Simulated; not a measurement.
# Charge state −1 of H_F in BaLiF3 (Pm-3m), part 2 of 2

Aim: the structure, spin and electronic states of H_F in BaLiF3 (Pm-3m) with charge −1. The model is a cell of 80 host atoms with 1 F taken out and 1 H put in.

Plane-wave PAW DFT, PBEsol; relaxation and single points of a defect supercell at fixed charge in a uniform background.

So far: The structure; Relaxing the atoms, PBEsol.

### Step 3. Single point

Level of this step: plane-wave PAW DFT, PBEsol; single point of a charged defect supercell on the structure relaxed with PBEsol.

The relaxed structure is kept and the sampling changed to a 2×2×2 shifted mesh. This run also reports how far each state near the gap is spread, and the spin density at the nuclei.

The sampling is now a 2×2×2 shifted mesh.

The input, qm1_M1.point/input.yaml:

```yaml
crystal:
  checkpoint: "../qm1_M1.relax.run"
  host: checkpoint
total_charge: -1
basis:
  ecutwfc: 420
  xc_grid: 2
hamiltonian:
  xc: pbesol
kpoints:
  mp_grid: { grid: [2, 2, 2], shift: [0.5, 0.5, 0.5] }
magnetization:
  spin_polarized: true
  initial_magnetization: 1
  spin_locking: { lock_magnetization: hard }
scf:
  occupations: { method: fermi_dirac, width: 0.01 }
  max_iter: 80
output:
  forces: true
  eigenvalues: true
  charged_corrections:
    epsilon: 2.69
    static_epsilon: 15.66
    defect_position: [0.5, 0.25, 0.75]
  eigenstates: { localisation: true }
  populations: true
  efg: {}
  band_densities: [{ bands: [v1, v1] }, { bands: [c1, c1] }]
  write_density: true
  write_potential: true
  volumetric_format: npy
  elf: true
checkpoint:
  read: "../qm1_M1.relax.run"
  write: "../qm1_M1.point.run"
  compress: false
  write_wavefunctions: false
  write_every: 100000
```

Started as:

```bash
$ dft run input.yaml --threads 4 --pin off --max-ram 7536MiB --backend cpu --events-out ev --progress --plain --runs-dir out
```

Numbers of over 12 decimals in the logs are rounded to 6 here.

What it wrote:

```text
[...]
crystal.checkpoint: the structure is that of <dir>, a `relax` run, at its step 5: its result, under pbesol at a charge of -1 e; 80 atoms read, 0 with a starting moment; crystal.structure_sha256 for this input is
Ba: output.efg is read without spin–orbit coupling, which moves field gradients at and beside such atoms by some per cent and up to a factor of two; PAW files take it under magnetization.noncollinear and magnetization.spin_orbit
[...]
Crystal: 80 atoms, lattice volume = 992.541 Å³
Basis set: ecut = 420 eV, 19579 PW (Γ), exchange–correlation on 150×150×150 points (8 copies of the dense FFT grid, shifted against one another)
Bands: 350, of which v1, the nominal top of the filled ones, is band 270 counted from 1 (269 counted from 0)
Symmetry: 1 space group operations
[...]
k-points: 4 of 8 (time reversal used)
[...]
Stability of the state it starts from, as read at its close in the collinear treatment: not read negative (Ritz values of 1 − χ₀K, real part plus size of imaginary part, from 1.1 to 1.4, by its mixing steps under no symmetry); [...]
Starting moments: Σ|m| = 1 μB on 80 of 80 sites; this step starts from the density that it was given
[...]
iter 1 solved again at ethr=3.92e-6 eV; its pass at ethr=3.10e-3 eV (dr2=2.11e-2 eV) is discarded
[...]
SCF iter   8: F=-134819.701565 eV  HF=-134819.701565 eV  |F-HF|=5.73e-9  |Δ(HF+E_count)|=   7.59e-8  Δρ=9.77e-7 (↑7.59e-7 ↓9.77e-7)  dr2=1.62e-8  dr2_m=3.97e-10  M=1.000 μB ∫|m|=1.056 μB  ethr=1.86e-11  ⟨swp⟩=13.4  Hψ=19905  notcnv=0
SCF 1 converged in 8 iterations: F = -134819.701565 eV  dr2 = 1.62e-8
[...]
SCF converged after 8 iterations
[...]
Magnetization: 1.0000 μB (270.0000 up, 269.0000 down)
Absolute magnetization: 1.0661 μB (∫|ρ↑−ρ↓|, with the PAW one-centre terms)
[...]
Per-site moments (μB) at R_I (Å): [(0.017306, 1.154021), (0.017490, 1.153349), (-1.380635491733556e-7, 0.816158), [... 77 left out ...]
Free energy (F): -134819.701565 eV
[...]
Internal energy: -134819.698251 eV  (E = F + TS)
E sigma→0 (E₀):  -134819.699908 eV
Entropy (-TS):   -0.003314 eV (-0.041 meV/atom)
Fermi energy:    11.955183 (↑ 12.075024, ↓ 9.503480) eV
[...]
--- Forces (eV/Å), atoms counted from 1 ---
  atom   1  Ba    -0.00027473     0.00064666    -0.00122741
  atom   2  Ba    -0.00619565    -0.00059464    -0.00363484
  [... 5 atoms left out ...]
  atom   8  F      0.00950520    -0.00194429    -0.00403548
  [... 3 atoms left out ...]
  atom  12  Ba     0.00403476     0.01635146     0.01568544
  [... 1 atom left out ...]
  atom  14  Li    -0.02030617    -0.00096687    -0.00109584
  [... 25 atoms left out ...]
  atom  40  F      0.00913325    -0.00396239    -0.00169926
  [... 8 atoms left out ...]
  atom  49  F      0.01120680     0.00716620     0.00249628
  [... 3 atoms left out ...]
  atom  53  Li     0.01982994     0.00138585     0.00135986
  [... 1 atom left out ...]
  atom  55  H      0.00081754    -0.00132160    -0.00041444
  [... 1 atom left out ...]
  atom  57  F     -0.01061263    -0.00244683    -0.00663120
  [... 1 atom left out ...]
  atom  59  F     -0.01213435    -0.00649543    -0.00313081
  [... 17 atoms left out ...]
  atom  77  F      0.01248867     0.00401385     0.00691849
  [... 3 atoms left out ...]
  max |Σ_I F_I| component: 3.23e-6 eV/Å
--- PAW observables at the nuclei: V_zz in 10²¹ V/m², potentials from the cell's mean, atoms counted from 1 ---
  [... 14 lines on atoms farther from the defect left out ...]
  atom   8  F  V_zz =    -0.726565   η = 0.4473   by run symmetry: allowed
            electrostatic potential = -740.515571 V   contact ρ = 3109.040668 e/Å³   contact ρ_s (e/Å³): all electrons +0.054264, valence +0.055644
  [... 6 lines on atoms farther from the defect left out ...]
  atom  12  Ba V_zz =    +0.520583   η = 0.5824   by run symmetry: allowed
[...]
atom  14  Li V_zz =    -0.002395   η = 0.0721   by run symmetry: allowed
[...]
atom  40  F  V_zz =    -0.726711   η = 0.4472   by run symmetry: allowed
[...]
atom  49  F  V_zz =    -0.723218   η = 0.4346   by run symmetry: allowed
[...]
atom  53  Li V_zz =    -0.002500   η = 0.0877   by run symmetry: allowed
[...]
atom  55  H  V_zz =    +0.123998   η = 0.0289   by run symmetry: allowed
[...]
atom  57  F  V_zz =    -0.723449   η = 0.4347   by run symmetry: allowed
[...]
atom  59  F  V_zz =    -0.722575   η = 0.4343   by run symmetry: allowed
[...]
atom  77  F  V_zz =    -0.722460   η = 0.4353   by run symmetry: allowed
[...]
--- Charged-cell corrections in eV (Makov–Payne, q = -1.000 e, ε = 2.690 of the electrons, 15.660 with the ions) ---
[...]
E_corr1          = +0.774985  (monopole, q²α_M/2εL)
  F Makov-Payne    = n/a  (the rows are of the electrons' constant alone; dft place-levels tells what screens the charge)
[...]
--- Band table (eV; the first three rows and the last of 8) ---
[...]
[... further k-points left out ...]
--- Löwdin populations: 80 sites ---
  site symbol       q [e]    m [muB]
     0     Ba      8.1547     0.0006
     1     Ba      8.1548     0.0007
  [... 5 atoms left out ...]
     7      F      7.7480    -0.0006
  [... 3 atoms left out ...]
    11     Ba      8.1718     0.0014
  [... 1 atom left out ...]
    13     Li      2.3266     0.0006
  [... 25 atoms left out ...]
    39      F      7.7480    -0.0006
  [... 8 atoms left out ...]
    48      F      7.7480    -0.0005
  [... 3 atoms left out ...]
    52     Li      2.3266     0.0006
  [... 1 atom left out ...]
    54      H      1.6261    -0.0010
  [... 1 atom left out ...]
    56      F      7.7480    -0.0005
  [... 1 atom left out ...]
    58      F      7.7480    -0.0005
  [... 17 atoms left out ...]
    76      F      7.7480    -0.0005
  [... 3 atoms left out ...]
  spilling = 0.010719 (of n_electrons = 539.000000)
--- Band densities, each state counted as filled ---
  window                                       electrons  max residual (eV)  cut levels
  bands: [v1, v1]                    1.000000 + 1.000000             1.8e-4           0
  bands: [c1, c1]                    1.000000 + 1.000000             2.8e-4           0
```

Run time: 4.8 min. Hardware: 4 threads of Arm Neoverse V1, shared host; peak memory 5.5 GiB; 19 min of CPU time.

Reading the cycles: dr2 is the Hartree energy of the density residual (eV), the measure of convergence; HF is the Harris–Foulkes estimate of the energy, which meets the free energy F at convergence.

Under PBEsol at a 2×2×2 shifted mesh the largest force component on this structure is 0.02 eV/Å.

From eigenstates.tsv, first k-point; energies on the run's zero. The participation number counts the atoms that a state is spread over, of 80; bands count from 0.

| spin | band | energy (eV) | occupation | participation | largest share on | share |
| --- | --- | --- | --- | --- | --- | --- |
| down | 263 | 4.822 | 1.00 | 44.3 | F65 | 0.03 |
| down | 264 | 4.838 | 1.00 | 39.7 | F65 | 0.06 |
| down | 265 | 4.840 | 1.00 | 46.6 | F7 | 0.03 |
| down | 266 | 4.925 | 1.00 | 47.9 | F25 | 0.03 |
| down | 267 | 4.925 | 1.00 | 49.1 | F30 | 0.03 |
| down | 268 | 7.118 | 1.00 | 2.0 | H55 | 0.70 |
| down | 269 | 11.835 | 0.00 | 44.4 | Ba51 | 0.03 |
| down | 270 | 11.870 | 0.00 | 44.4 | Ba1 | 0.04 |
| down | 271 | 12.863 | 0.00 | 21.2 | Ba12 | 0.11 |
| down | 272 | 12.909 | 0.00 | 25.6 | H55 | 0.08 |
| down | 273 | 13.066 | 0.00 | 39.4 | Ba62 | 0.05 |
| up | 265 | 4.839 | 1.00 | 46.5 | F7 | 0.03 |
| up | 266 | 4.924 | 1.00 | 47.8 | F25 | 0.03 |
| up | 267 | 4.925 | 1.00 | 49.1 | F30 | 0.03 |
| up | 268 | 7.105 | 1.00 | 2.0 | H55 | 0.70 |
| up | 269 | 11.730 | 1.00 | 44.5 | Ba51 | 0.03 |
| up | 270 | 11.755 | 1.00 | 44.5 | Ba1 | 0.04 |
| up | 271 | 12.772 | 0.00 | 21.8 | Ba12 | 0.11 |
| up | 272 | 12.813 | 0.00 | 26.0 | H55 | 0.08 |
| up | 273 | 12.968 | 0.00 | 37.6 | Ba62 | 0.06 |
| up | 274 | 12.969 | 0.00 | 39.4 | Ba62 | 0.05 |
| up | 275 | 13.066 | 0.00 | 45.3 | Ba51 | 0.04 |

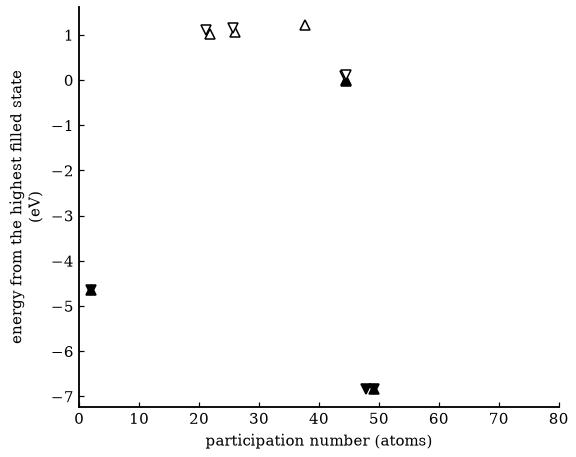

States next to the filling edge at the first k-point: energy against spread. Filled marks are occupied, open marks empty; triangles up and down are the spins.

Löwdin populations of the atoms near the centre, and their excess over far atoms of the same element, which can also hold differences between inequivalent host sites (the log counts sites from 0):

```
atom  distance from the centre (Å)  electrons  excess
 H55                          0.00      1.626       -
Li14                          2.00      2.327   0.021
Li53                          2.00      2.327   0.021
  F8                          2.79      7.748   0.001
 F40                          2.79      7.748   0.001
 F77                          2.79      7.748   0.001
 F49                          2.79      7.748   0.001
 F59                          2.79      7.748   0.001
```

The atoms' spheres hold 0.27 of the 1 μB, none over 0.02 μB.

Contact couplings A = (2/3) μ0 ge μB gN μN ρs / (2S h), for each element's most abundant magnetic isotope:

```
atom  isotope  distance from the centre (Å)  contact spin density (e/Å³)  A (MHz)
 F65      19F                          5.60                       0.0898     56.0
 F66      19F                          6.85                       0.0641     40.0
 F16      19F                          6.86                       0.0640     39.9
 F15      19F                          5.60                       0.0586     36.5
 F56      19F                          3.96                       0.0585     36.5
 F26      19F                          3.96                       0.0585     36.5
  F6      19F                          3.96                       0.0584     36.4
 F46      19F                          3.96                       0.0583     36.4
 F36      19F                          3.96                       0.0583     36.4
 F76      19F                          3.96                       0.0583     36.4
```

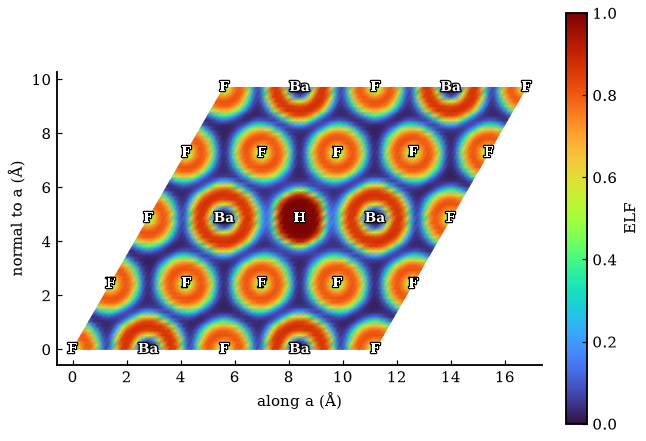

ELF in the ac plane at fractional y = 0.250, through the centre, with atoms of Ba and F and H within 0.45 Å of it. It is the smooth field of the valence electrons, not physical close to the nuclei.

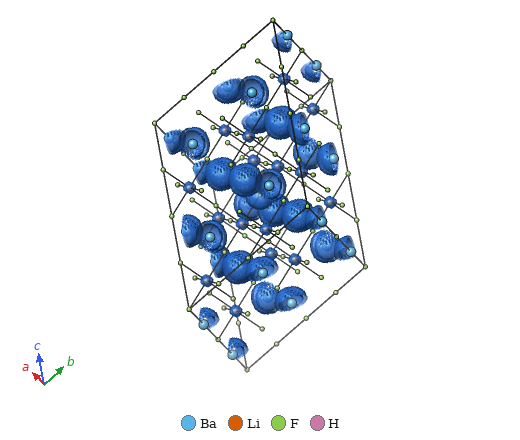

Surface of ELF = 0.85. H lies hidden behind other atoms in this view.

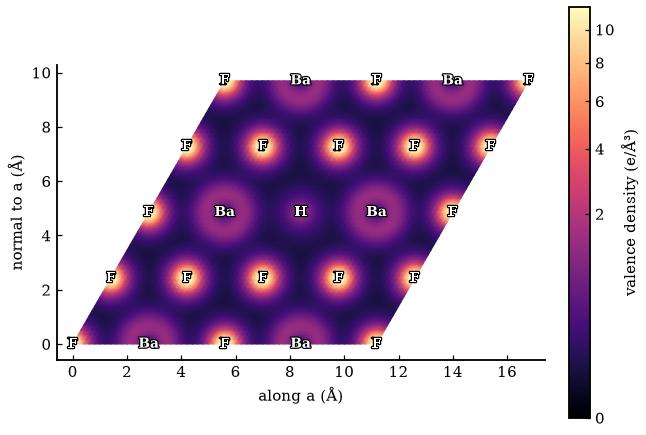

Valence density in the ac plane at fractional y = 0.250, through the centre, with atoms of Ba and F and H within 0.45 Å of it. It is the smooth field of the valence electrons, not physical close to the nuclei. The colour scale is stretched toward low values.

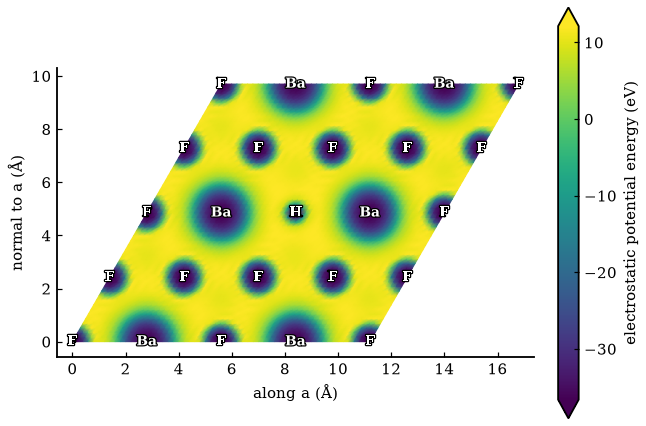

Electrostatic potential energy in the ac plane at fractional y = 0.250, through the centre, with atoms of Ba and F and H within 0.45 Å of it. With pseudopotentials it is smooth inside the atoms' cores, unlike the true potential.

From the caveats of place-levels on the PBEsol run of this state at a 2×2×2 shifted mesh, each cut to its opening words:

- charge −1 (1 μB): it parts from the run at its places by a charge that spreads by about 4.4 Å along one vector (1.6 Å or more is wide), by its potential at epsilon 2.69, taken [...]
- charge −1 (1 μB): a band-filling correction moves a carrier to the host's band edge, which changes its energy by -0.454 eV
- charge −1 (1 μB): its moments are held at its close (magnetization.spin_locking), by a field of 0.120 eV a Bohr magneton, and its energy and levels are of the state that this [...]

### Step 4. Results

```
charge                                                                 : −1
total moment                                                           : 1.00 μB, locked in the input
energy gained in the first finished relaxation of this state as set up : 0.44 eV, from the randomly displaced start
largest displacement from the ideal sites                              : 0.02 Å
neighbours of H55                                                      : Li 2.00, Li 2.00, F 2.79, F 2.79, F 2.79, F 2.79, F 2.79, F 2.79, F 2.79, F 2.79, Ba 2.80, Ba 2.80, Ba 2.80, Ba 2.80 Å
move of H55 off its site                                               : 0.00 Å
states at the filling edge                                             : filled in part
```

What this shows: At charge −1 the cell relaxes by 0.44 eV from its start (a figure that depends in part on that start) in its first finished relaxation; after the last one (PBEsol) atoms stand up to 0.02 Å from the ideal sites. place-levels (PBEsol) holds charge −1 at 1 μB, and puts (0/−1) at 6.62 eV (with band filling) above the valence top, with a gap of 6.62 eV. The energy fell by 0.443 eV from the randomly displaced start; against the sites as typed, Li14 ends farthest off, by 0.02 Å, once the mean shift is taken out. Against a neutral run at the same places, place-levels reads the difference in charge as wide (4.42 Å where it is widest against the cell, wide from 1.58 Å); the carrier so read can be that of either run. Under PBEsol at a 2×2×2 shifted mesh, some levels at the filling edge are filled in part, under a smearing of 0.01 eV. Under PBEsol at a 2×2×2 shifted mesh, the place-levels run that reads this state adds a band-filling term of -0.45 eV, which it does where it finds carriers beyond a band edge of the host. Under PBEsol the spin or a carrier reads as spread out; as far as it is, those hyperfine couplings shrink as the cell grows and aren't those of a centre alone. What this leaves open: PBEsol makes the gap too small and tends to spread out bound carriers; spin–orbit coupling, which can matter with heavy atoms, is left out.

[Logs are printed without paths, hosts, clocks, repeated set-up lines and the standing remarks that a program may print on its own settings, such as how far it seeks lower states.]

[Hosts, paths, dates, database ids (printed as entryN), source tags and the programs' standing remarks are cut or masked in the printed files.]

[A defect's name tells the site on which it was built; relaxed atoms can leave that site.]

[For some hosts the program warned that the k-mesh of the response run may be too coarse for force constants and the static dielectric constant; such warnings are not shown here.]
